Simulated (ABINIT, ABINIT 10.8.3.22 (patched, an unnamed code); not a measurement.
# SrCl2 (Fm-3m): bands and cutoff in G0W0 with ABINIT

Wanted: a converged G0W0 gap of SrCl2 (Fm-3m), or an estimate of the limit.

Program: ABINIT 10.8.3.22 (patched build). Level of theory: PBE and many-body steps on it, plane waves. Results are calculated unless marked as measured.

## 1. Set-up

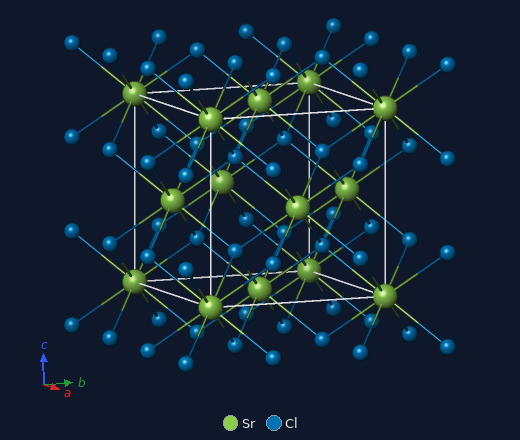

The cell as given, slightly off an axis (strontium green, chlorine blue). This picture shows the conventional cell, with its axes. Some periodic images of atoms are drawn too.

The cell and positions come from the Crystallography Open Database and are kept as given unless a step says otherwise.

## 2. Empty states on the mesh, 2×2×2 mesh, 163 bands

This step: ABINIT 10.8.3.22 (patched build); DFT, PBE, plane waves, norm-conserving pseudopotentials.

The sums over transitions need many empty states on a uniform mesh; this step solves for them.

Contents of run.abi:

```
acell 3*1.0 Angstrom
rprim 
  -0.000000000000 3.488350000000 3.488350000000
  3.488350000000 0.000000000000 3.488350000000
  3.488350000000 3.488350000000 -0.000000000000
ntypat 2
znucl 38 17
natom 3
typat 1 2 2
xred 
  0.000000000000 0.000000000000 0.000000000000
  0.250000000000 0.250000000000 0.250000000000
  0.750000000000 0.750000000000 0.750000000000
pp_dirpath "pseudos"
pseudos "Sr.upf, Cl.upf"
ecut 28
ngkpt 2 2 2
nshiftk 1
shiftk 0 0 0
kptopt 1
chksymbreak 0
iscf -2
irdden 1
istwfk *1
nband 163
nbdbuf 14
tolwfr 1e-09
nstep 60
prtvol 0
indata_prefix "in"
outdata_prefix "out"
tmpdata_prefix "tmp"
```

Run with:

```
$ abinit run.abi > log
```

Numbers of over 12 decimals in the logs are rounded to 6 here.

The program printed:

```text
.Version 10.8.3.22 of ABINIT. v10.8.2 released Aug 2026.

 Symmetries : space group Fm -3 m (#225); Bravais cF (face-center cubic)
[... echo of the input left out ...]
== DATASET  1 ==================================================================
-   mpi_nproc: 1, omp_nthreads: -1 (-1 if OMP is not activated)

--- !DatasetInfo
iteration_state: {dtset: 1, }
dimensions: {natom: 3, nkpt: 3, mband: 163, nsppol: 1, nspinor: 1, nspden: 1, mpw: 4088, }
cutoff_energies: {ecut:  28.0, pawecutdg:  -1.0, }
[...]
2.64195    2.68519    2.68519    2.68519    2.77694    2.80786    2.81252    2.81252
   2.84292    2.84292    2.84292    2.91767    2.91780    2.91829    2.93530    2.93631
   2.93764    2.93837    2.94532
 prteigrs : prtvol=0 or 1, do not print more k-points.

== END DATASET(S) ==============================================================
================================================================================

 -outvars: echo values of variables after computation  --------
            nband         163
             nkpt           3
          spgroup         225
 [... the other variables as echoed above ...]

 Calculation completed.
```

The job ended after 62 s (1 MPI rank of Intel Xeon Platinum 8559C (Emerald Rapids), shared host; peak memory 0.11 GiB).

Numbers from this step:

```yaml
gap: 5.343 eV
k_of_the_valence_top: 0.5, 0.5, 0
k_of_the_conduction_bottom: 0, 0, 0
least_direct_gap: 5.512 eV
k_points_computed: 3
lowest_point_of_the_top_converged_band_above_the_valence_top: 73.8969 eV
```

On this mesh the gap is 5.343 eV.

The density comes from a self-consistent run that is not shown.

## 3. Screening, 2×2×2 mesh, 29 bands, screening to 62.6 eV

The RPA dielectric matrix is built and inverted for each q.

This step: RPA screening on PBE, plane waves, norm-conserving pseudopotentials.

Edit run.abi of step 2 so:

```diff
@@ -21,10 +21,11 @@
 chksymbreak 0
-iscf -2
-irdden 1
 istwfk *1
-nband 163
-nbdbuf 14
-tolwfr 1e-09
-nstep 60
-prtvol 0
+occopt 1
+irdwfk 1
+optdriver 3
+nband 29
+ecuteps 2.3
+inclvkb 2
+awtr 1
+symchi 1
 indata_prefix "in"
```

Run with:

```
$ abinit run.abi > log
```

The program printed:

```text
.Version 10.8.3.22 of ABINIT. v10.8.2 released Aug 2026.

 Symmetries : space group Fm -3 m (#225); Bravais cF (face-center cubic)
[... echo of the input left out ...]
== DATASET  1 ==================================================================
-   mpi_nproc: 1, omp_nthreads: -1 (-1 if OMP is not activated)

--- !DatasetInfo
iteration_state: {dtset: 1, }
dimensions: {natom: 3, nkpt: 3, mband: 29, nsppol: 1, nspinor: 1, nspden: 1, mpw: 4088, }
cutoff_energies: {ecut:  28.0, pawecutdg:  -1.0, }
electrons: {nelect:   2.40000000E+01, charge:   0.00000000E+00, occopt:   1.00000000E+00, tsmear:   1.00000000E-02, }

 SCREENING: Calculation of the susceptibility and dielectric matrices

 Based on a program developped by R.W. Godby, V. Olevano, G. Onida, and L. Reining.
 Incorporated in ABINIT by V. Olevano, G.-M. Rignanese, and M. Torrent.
.Using double precision arithmetic ; gwpc =  8

[... cell and pseudopotentials left out ...]
--------------------------------------------------------------------------------

 ==== K-mesh for the wavefunctions ====
 Number of points in the irreducible wedge :     3
[... list of points left out ...]
 Together with 48 symmetry operations and time-reversal symmetry
 yields     8 points in the full Brillouin Zone.

 ==== Q-mesh for the screening function ====
 Number of points in the irreducible wedge :     3
[... list of points left out ...]
 Together with 48 symmetry operations and time-reversal symmetry
 yields     8 points in the full Brillouin Zone.

 setmesh: FFT mesh size selected  =    30x   30x   30
          total number of points  =        27000

 vcoul_init : cutoff-mode = AUXILIARY_FUNCTION
 q-points for optical limit:   1
     1)      0.000010    0.000020    0.000030

- screening: taking advantage of time-reversal symmetry
- Maximum band index for partially occupied states nbvw = 12
- Remaining bands to be divided among processors   nbcw = 17
- Number of bands treated by each node ~17

 Number of electrons calculated from density =   24.0000; Expected =   24.0000
 average of density, n =  0.041891
 r_s =    1.7862
 omega_plasma =   19.7432 [eV]

 calculating chi0 at frequencies [eV] :
  1    0.000000E+00    0.000000E+00
  2    0.000000E+00    1.974321E+01

--------------------------------------------------------------------------------
  q-point number  1        q = ( 0.000000, 0.000000, 0.000000) [r.l.u.]
--------------------------------------------------------------------------------
[... chi0 elements left out ...]
 For q-point:  0.000010 0.000020 0.000030
  dielectric constant =   2.8431
  dielectric constant without local fields =   3.3224

  Average fulfillment of the sum rule on Im[epsilon] for q-point    1 :     31.53  [%]
[... wings left out ...]
  q-point number  2        q = ( 0.500000, 0.000000, 0.000000) [r.l.u.]
--------------------------------------------------------------------------------
[... chi0 elements left out ...]
  Average fulfillment of the sum rule on Im[epsilon] for q-point    2 :     48.17  [%]

 [... 1 further q-points ...]
```

The job ended after 3.1 s (1 MPI rank; peak memory 0.16 GiB).

Numbers from this step:

- ε∞ with local fields, on this mesh, along the program's q direction: 2.843
- the same without local fields: 3.322
- plasma frequency: 19.74 eV
- plane waves in the screening matrix: 113

Local fields lower ε∞ by 14 %. On a Γ-centred mesh this coarse the value itself is usually too large, while a short band sum pulls it down.

## 4. 29 bands, 62.6 eV

The self-energy is evaluated for the states that the input lists, and the levels follow from it, in one-shot runs by the linearised quasiparticle equation.

This step: G0W0 on PBE, plane waves, norm-conserving pseudopotentials.

Edit run.abi of step 3 so:

```diff
@@ -24,8 +24,17 @@
 irdwfk 1
-optdriver 3
+optdriver 4
 nband 29
+gwcalctyp 0
+ecutsigx 28
+symsigma 1
+nkptgw 2
+kptgw 
+  0.5000000000 0.5000000000 0.0000000000
+  0.0000000000 0.0000000000 0.0000000000
+bdgw 
+  10 14
+  10 15
 ecuteps 2.3
-inclvkb 2
-awtr 1
-symchi 1
+irdscr 1
+ppmodel 1
 indata_prefix "in"
```

Run with:

```
$ abinit run.abi > log
```

The program printed:

```text
.Version 10.8.3.22 of ABINIT. v10.8.2 released Aug 2026.

 Symmetries : space group Fm -3 m (#225); Bravais cF (face-center cubic)
[... echo of the input left out ...]
== DATASET  1 ==================================================================
-   mpi_nproc: 1, omp_nthreads: -1 (-1 if OMP is not activated)

--- !DatasetInfo
iteration_state: {dtset: 1, }
dimensions: {natom: 3, nkpt: 3, mband: 29, nsppol: 1, nspinor: 1, nspden: 1, mpw: 4088, }
cutoff_energies: {ecut:  28.0, pawecutdg:  -1.0, }
electrons: {nelect:   2.40000000E+01, charge:   0.00000000E+00, occopt:   1.00000000E+00, tsmear:   1.00000000E-02, }

 SIGMA: Calculation of the GW corrections

 Based on a program developped by R.W. Godby, V. Olevano, G. Onida, and L. Reining.
 Incorporated in ABINIT by V. Olevano, G.-M. Rignanese, and M. Torrent.
.Using double precision arithmetic ; gwpc =  8

[... cell and pseudopotentials left out ...]
--------------------------------------------------------------------------------

 ==== K-mesh for the wavefunctions ====
 Number of points in the irreducible wedge :     3
[... list of points left out ...]
 Together with 48 symmetry operations and time-reversal symmetry
 yields     8 points in the full Brillouin Zone.

 ==== Q-mesh for screening function ====
 Number of points in the irreducible wedge :     3
[... list of points left out ...]
 Together with 48 symmetry operations and time-reversal symmetry
 yields     8 points in the full Brillouin Zone.

 vcoul_init : cutoff-mode = AUXILIARY_FUNCTION
 q-points for optical limit:   1
     1)      0.000010    0.000020    0.000030
 setmesh: FFT mesh size selected  =    45x   45x   45
          total number of points  =        91125

 Number of electrons calculated from density =   24.0000; Expected =   24.0000
 average of density, n =  0.041891
 r_s =    1.7862
 omega_plasma =   19.7432 [eV]

 === KS Band Gaps ===
  >>>> For spin  1
   Minimum direct gap =   5.5119 [eV], located at k-point      :   0.5000  0.5000  0.0000
   Fundamental gap    =   5.3429 [eV], Top of valence bands at :   0.5000  0.5000  0.0000
                                       Bottom of conduction at :   0.0000  0.0000  0.0000
 SIGMA fundamental parameters:
 PLASMON POLE MODEL  1
 number of plane-waves for SigmaX                 4015
 number of plane-waves for SigmaC and W            113
 number of plane-waves for wavefunctions          4015
 number of bands                                    29
 number of independent spin polarizations            1
 number of spinorial components                      1
 number of k-points in IBZ                           3
 number of q-points in IBZ                           3
 number of symmetry operations                      48
 number of k-points in BZ                            8
 number of q-points in BZ                            8
 number of frequencies for dSigma/dE                 9
 frequency step for dSigma/dE [eV]                0.25
 number of omega for Sigma on real axis              0
 max omega for Sigma on real axis  [eV]           0.00
 zcut for avoiding poles [eV]                     0.10

 EPSILON^-1 parameters (SCR file):
 dimension of the eps^-1 matrix on file            113
 dimension of the eps^-1 matrix used               113
 number of plane-waves for wavefunctions          4015
 number of bands                                    29
 number of q-points in IBZ                           3
 number of frequencies                               2
 number of real frequencies                          1
 number of imag frequencies                          1

 matrix elements of self-energy operator (all in [eV])

 Perturbative Calculation

--- !SelfEnergy_ee
iteration_state: {dtset: 1, }
kpoint     : [   0.500,    0.500,    0.000, ]
spin       : 1
KS_gap     :    5.512
QP_gap     :    7.950
Delta_QP_KS:    2.438
data: !SigmaeeData |
     Band     E0 <VxcDFT>   SigX SigC(E0)      Z dSigC/dE  Sig(E)    E-E0       E
       10   1.271 -14.390 -18.136   3.071   0.823  -0.215 -14.946  -0.556   0.716
       11   1.271 -14.390 -18.136   3.071   0.823  -0.215 -14.946  -0.556   0.716
       12   1.668 -14.805 -18.519   3.109   0.824  -0.214 -15.303  -0.498   1.169
       13   7.179  -8.452  -4.054  -2.184   0.876  -0.142  -6.513   1.940   9.119
       14   8.722 -11.003  -5.545  -2.217   0.871  -0.147  -8.179   2.825  11.546

--- !SelfEnergy_ee
iteration_state: {dtset: 1, }
kpoint     : [   0.000,    0.000,    0.000, ]
spin       : 1
KS_gap     :    5.677
QP_gap     :    7.729
Delta_QP_KS:    2.052
data: !SigmaeeData |
     Band     E0 <VxcDFT>   SigX SigC(E0)      Z dSigC/dE  Sig(E)    E-E0       E
       10   1.333 -14.472 -18.305   3.110   0.823  -0.215 -15.067  -0.594   0.739
       11   1.333 -14.472 -18.305   3.110   0.823  -0.215 -15.067  -0.594   0.739
       12   1.333 -14.472 -18.305   3.110   0.823  -0.215 -15.067  -0.594   0.739
       13   7.010  -7.720  -3.616  -2.440   0.876  -0.142  -6.263   1.457   8.468
       14   7.776  -9.730  -4.691  -2.187   0.874  -0.144  -7.237   2.493  10.268
       15   7.776  -9.730  -4.691  -2.187   0.874  -0.144  -7.237   2.493  10.268

== END DATASET(S) ==============================================================
================================================================================

 -outvars: echo values of variables after computation  --------
           etotal      0.0000000000E+00
            nband          29
             nkpt           3
          spgroup         225
 [... the other variables as echoed above ...]

 Calculation completed.
```

Elapsed: 3.3 s, on 1 MPI rank; peak memory 0.18 GiB.

Numbers from this step:

* G0W0 gap on the points computed: 7.299 eV
* starting gap on the mesh: 5.343 eV
* k of the valence top: 0.5, 0.5, 0
* k of the conduction bottom: 0, 0, 0
* Z at the valence top: 0.824
* Z at the conduction bottom: 0.876
* least direct G0W0 gap on the computed points: 7.729 eV

The gap on the mesh goes from 5.34 eV to 7.30 eV, a correction of +1.96 eV.

## 5. Screening, 2×2×2 mesh, 68 bands, screening to 114.3 eV

This step: RPA screening on PBE, plane waves, norm-conserving pseudopotentials.

Edit run.abi of step 4 so:

```diff
@@ -24,17 +24,8 @@
 irdwfk 1
-optdriver 4
-nband 29
-gwcalctyp 0
-ecutsigx 28
-symsigma 1
-nkptgw 2
-kptgw 
-  0.5000000000 0.5000000000 0.0000000000
-  0.0000000000 0.0000000000 0.0000000000
-bdgw 
-  10 14
-  10 15
-ecuteps 2.3
-irdscr 1
-ppmodel 1
+optdriver 3
+nband 68
+ecuteps 4.2
+inclvkb 2
+awtr 1
+symchi 1
 indata_prefix "in"
```

Run with:

```
$ abinit run.abi > log
```

The program printed:

```text
.Version 10.8.3.22 of ABINIT. v10.8.2 released Aug 2026.

 Symmetries : space group Fm -3 m (#225); Bravais cF (face-center cubic)
[... echo of the input left out ...]
== DATASET  1 ==================================================================
-   mpi_nproc: 1, omp_nthreads: -1 (-1 if OMP is not activated)

--- !DatasetInfo
iteration_state: {dtset: 1, }
dimensions: {natom: 3, nkpt: 3, mband: 68, nsppol: 1, nspinor: 1, nspden: 1, mpw: 4088, }
cutoff_energies: {ecut:  28.0, pawecutdg:  -1.0, }
electrons: {nelect:   2.40000000E+01, charge:   0.00000000E+00, occopt:   1.00000000E+00, tsmear:   1.00000000E-02, }

 SCREENING: Calculation of the susceptibility and dielectric matrices

 Based on a program developped by R.W. Godby, V. Olevano, G. Onida, and L. Reining.
 Incorporated in ABINIT by V. Olevano, G.-M. Rignanese, and M. Torrent.
.Using double precision arithmetic ; gwpc =  8

[... cell and pseudopotentials left out ...]
--------------------------------------------------------------------------------

 ==== K-mesh for the wavefunctions ====
 Number of points in the irreducible wedge :     3
[... list of points left out ...]
 Together with 48 symmetry operations and time-reversal symmetry
 yields     8 points in the full Brillouin Zone.

 ==== Q-mesh for the screening function ====
 Number of points in the irreducible wedge :     3
[... list of points left out ...]
 Together with 48 symmetry operations and time-reversal symmetry
 yields     8 points in the full Brillouin Zone.

 setmesh: FFT mesh size selected  =    32x   32x   32
          total number of points  =        32768

 vcoul_init : cutoff-mode = AUXILIARY_FUNCTION
 q-points for optical limit:   1
     1)      0.000010    0.000020    0.000030

- screening: taking advantage of time-reversal symmetry
- Maximum band index for partially occupied states nbvw = 12
- Remaining bands to be divided among processors   nbcw = 56
- Number of bands treated by each node ~56

 Number of electrons calculated from density =   24.0000; Expected =   24.0000
 average of density, n =  0.041891
 r_s =    1.7862
 omega_plasma =   19.7432 [eV]

 calculating chi0 at frequencies [eV] :
  1    0.000000E+00    0.000000E+00
  2    0.000000E+00    1.974321E+01

--------------------------------------------------------------------------------
  q-point number  1        q = ( 0.000000, 0.000000, 0.000000) [r.l.u.]
--------------------------------------------------------------------------------
[... chi0 elements left out ...]
 For q-point:  0.000010 0.000020 0.000030
  dielectric constant =   2.8636
  dielectric constant without local fields =   3.3705

  Average fulfillment of the sum rule on Im[epsilon] for q-point    1 :     60.57  [%]
[... wings left out ...]
  q-point number  2        q = ( 0.500000, 0.000000, 0.000000) [r.l.u.]
--------------------------------------------------------------------------------
[... chi0 elements left out ...]
  Average fulfillment of the sum rule on Im[epsilon] for q-point    2 :     69.26  [%]

 [... 1 further q-points ...]
```

It took 7.7 s on 1 MPI rank; peak memory 0.2 GiB.

Numbers from this step:

- ε∞ with local fields, on this mesh, along the program's q direction: 2.864
- the same without local fields: 3.370
- plasma frequency: 19.74 eV
- plane waves in the screening matrix: 259

(Continued in part 2 of 2.)

[Paths, hosts, dates, memory and timing lines, banners, echoed tables and standing remarks are left out of the program output.]

[Logs are printed without paths, hosts, clocks, repeated set-up lines and the standing remarks that a program may print on its own settings, such as how far it seeks lower states.]

[Runs of the session that timed out or met a known fault of the program may be left out.]

[Hosts, paths, dates, database ids (printed as entryN), source tags and the programs' standing remarks are cut or masked in the printed files.]

[G0W0 gaps are taken among the corrected bands and points alone; a level outside them can change the order at an edge.]

[Where the unnamed code stands beside ABINIT at settings called matched, ABINIT's density can come from a denser mesh and the files from another edition; pairs whose starting gaps differed by over 0.03 eV were left out, so agreement reads better than it is.]
